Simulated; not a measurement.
The calculation's input:

```
crystal:
  lattice:
    - [0.0, -3.92571342, 0.0]
    - [3.92571342, 0.0, 0.0]
    - [-1.96285671, 1.96285671, 6.92670246]
  atoms:
    - { symbol: K, position: [0.0, 0.0, 0.0] }
    - { symbol: Mn, position: [0.25, 0.75, 0.5], spin: 4.0 }
    - { symbol: Se, position: [0.35603665, 0.35603665, 0.7120733] }
    - { symbol: Se, position: [0.64396335, 0.64396335, 0.2879267] }
magnetization:
  spin_polarized: true
basis:
  ecutwfc: 420
  fft_grid_basis: typed
kpoints:
  mp_grid: { grid: [8, 8, 8] }
hamiltonian:
  xc: lda
  pseudopotentials: { kind: paw }
scf:
  occupations: { method: gaussian, width: 0.05 }
output:
  forces: true
  stress: true
  eigenvalues: true
  bader: true
  write_density: true
  volumetric_format: npy
  populations: true
  elf: true
```

Run with:

```sh
dft run input.yaml --threads 2 --pin off --max-ram 4096MiB --backend cpu --events-out ev --progress --plain --runs-dir out
```

The picture shows the conventional cell (a = 3.93 Å, b = 3.93 Å, c = 13.85 Å, α = 90.00°, β = 90.00°, γ = 90.00°).

Space group I-4m2; not relaxed (largest force 0.5 eV/Å); the calculation finds a residual pressure of about −4 GPa at this fixed cell; spin-polarised. Net moment 4.0 μB in the 4-atom cell of the calculation; other magnetic orders weren't tried. The cell comes from a database of computed structures, not from a measurement.

Method: DFT LDA, scalar-relativistic, plane waves, PAW.

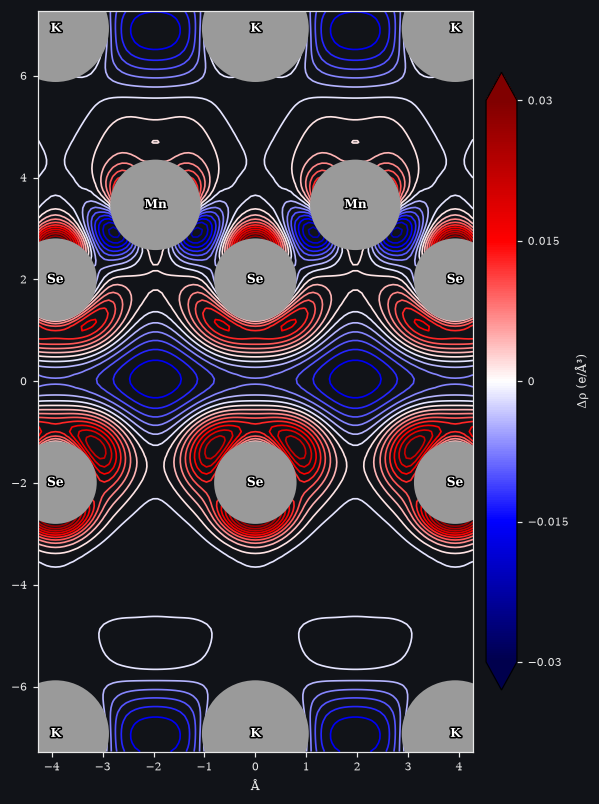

KMnSe2. Density of the crystal less the densities of its K sublattice and of the rest (Mn and Se), each computed alone with the atoms in place (the rest with spin, the K sublattice without): a map on the (100) plane of the conventional cell, with grey discs over the atomic cores. Cores are masked to 1.0 Å (K), 0.9 Å (Mn) and 0.8 Å (Se).

In a PAW calculation such maps are meaningful between the atoms, not at the nuclei.

**What does the difference density show?**

Over the whole cell, outside the masked cores, the largest gain lies at the edge of the masked core of Se, and the largest loss, 0.02 e/Å³, lies 1.0 Å from a manganese nucleus and 1.5 Å from a selenium one.
About 0.3 e is rearranged for each K atom.
By Bader's partition K carries +0.77 e, so it gives electrons to the rest.

**What is E(crystal) − E(K sublattice) − E(rest) for each K atom?**

E(crystal) − E(K sublattice) − E(rest) is −3.4 eV for each K atom (negative: bound). The references are the frozen sublattices, not the elements, so this isn't a formation energy. A moment in a sublattice run without spin would make it less negative.

Cost: 3 timed runs behind this needed 5.9 to 93 s of wall time each, on 2 threads of Arm Neoverse N1. The hosts were shared, and the program was a development build.
